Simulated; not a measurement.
# How CuZn reflects light

CuZn (space group Pm3̄m, No. 221), a = 2.945 Å. The program computed the response with PBEsol, from independent transitions between the bands, on a mesh of 14 × 14 × 14 k-points. The carriers enter as a Drude term with a damping of 0.05 eV, which is set by hand.

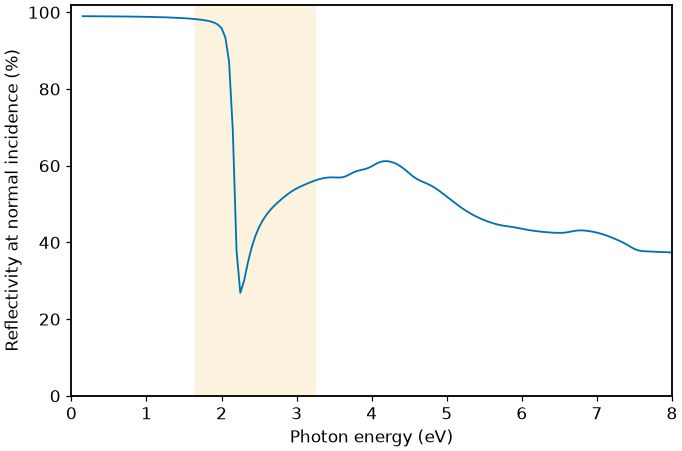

At 0.5 eV the metal reflects 99 % of the light. Within the visible range (shaded) the value runs between 28 and 98 %. The carriers alone would have a plasma energy of 9.6 eV; transitions between bands shape the curve as well.

Local fields are left out.

Measured cost: 50 s on 4 threads of AMD EPYC (Zen 3), shared host (SCF and optical response, PBEsol, ZnCu, 2 atoms, k-mesh 11×11×11, cutoff 420 eV, dense mesh 14×14×14).
